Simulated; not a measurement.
# Relaxation around Cs on the Al site in AlP

Cs on the Al site in AlP, a crystal with space group F4̄3m: charge state +1, in a supercell of 54 atoms whose total spin moment was set to 3 μB. The atoms were relaxed with r²SCAN.

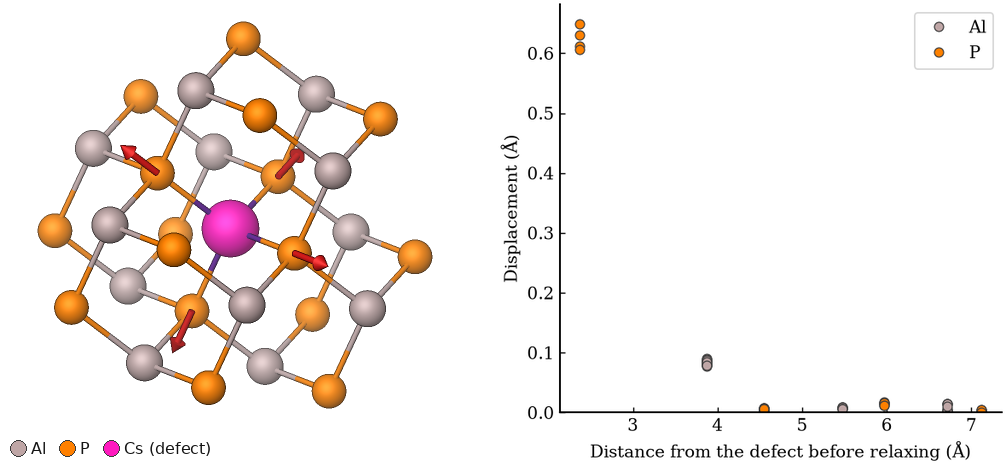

Left: the surroundings of the defect before relaxing, with arrows 2 times as long as the displacements. Right: how far each other atom moves.

The nearest neighbours of the Cs atom are four P. Their distance from it grows from 2.37 to 3.00 Å on average. The largest displacement of another atom is 0.65 Å; beyond 5.8 Å, half the shortest distance between a defect and its periodic image, no atom moves by more than 0.02 Å.

Run time: 9.8 min on 4 threads of Arm Neoverse V2, shared host (relaxation of atoms, r2SCAN, spin-polarised, CsAl26P27, 54 atoms, charge +1, k-mesh 2×2×2, cutoff 500 eV).
